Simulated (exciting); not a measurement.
The Sc L₂,₃ edge of atom 1 in ScAlCO, space group P6_3mc, with 3 O at 2.17 Å (pyramidal, site symmetry 3m), was computed at 4 levels: exchange and screened direct term (singlet BSE), exchange term alone (RPA), independent particles and screened direct term alone. Common settings: exciting, all-electron LAPW+lo, LDA, spinor conduction states, 2×2×1 shifted k points, 26 conduction spinor bands, |G+q| up to 4.5 bohr⁻¹ (4 in the exchange term), full RPA screening with nempty = 71, Lorentzian half width 0.25 eV.

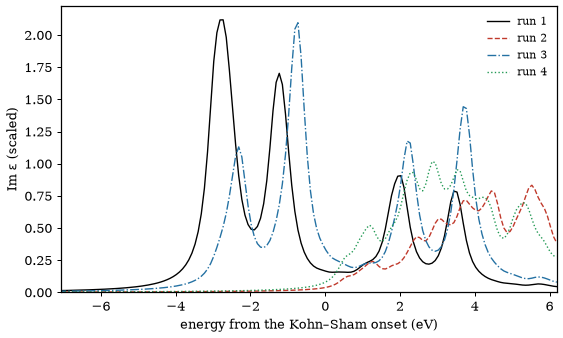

Energy from the Kohn–Sham onset, core level to the lowest empty state found on the meshes used; all runs on one relative scale.

Q: Which run is which, and why?

Run 1: screened direct term alone; highest local maximum in the window at -2.7 eV. Run 2: exchange term alone (RPA); highest local maximum in the window at 5.5 eV. Run 3: exchange and screened direct term (singlet BSE); highest local maximum in the window at -0.7 eV. Run 4: independent particles; highest local maximum in the window at 2.9 eV. The attractive direct term pulls weight down: the curves pass 0.31 at -3.5, 2.3, -2.9 and 0.8 eV in the order of the runs. Exchange is repulsive: the centre of weight of the curve lies at 0.6 eV with it and at -0.7 eV without it. In the runs without the direct term the fine structure is partly noise of the 4-point mesh. Exchange alone moves the bare spectrum by 43 % r.m.s., towards higher energy.

Measured cost of this study's runs, whether or not they are used above (exciting, LDA, LAPW, spin-orbit, ScAlCO, 8 atoms), on shared hosts:

| run | k-mesh | empty bands | hardware | runs | wall time |
| --- | --- | --- | --- | --- | --- |
| SCF | 4×4×2 | – | 8 MPI ranks of Arm Neoverse V1 | 2 | 2.2 to 2.5 min each |
| core-level BSE | 2×2×1 | 26 | 4 MPI ranks × 2 threads of Arm Neoverse V1 | 1 | 42 min |
| independent-particle core spectrum, from stored matrix elements | 2×2×1 | 26 | 8 threads of Arm Neoverse V1 | 1 | 1.5 s |
| core-level BSE without the direct term, from stored matrix elements | 2×2×1 | 26 | 8 threads of Arm Neoverse V1 | 1 | 3 s |
| core-level BSE without exchange, from stored matrix elements | 2×2×1 | 26 | 8 threads of Arm Neoverse V1 | 1 | 3 s |

Each time is that of one step. Some steps read the files of earlier runs, which need not all be listed here.

[Hosts, paths, dates, database ids (printed as entryN), source tags and the programs' standing remarks are cut or masked in the printed files.]
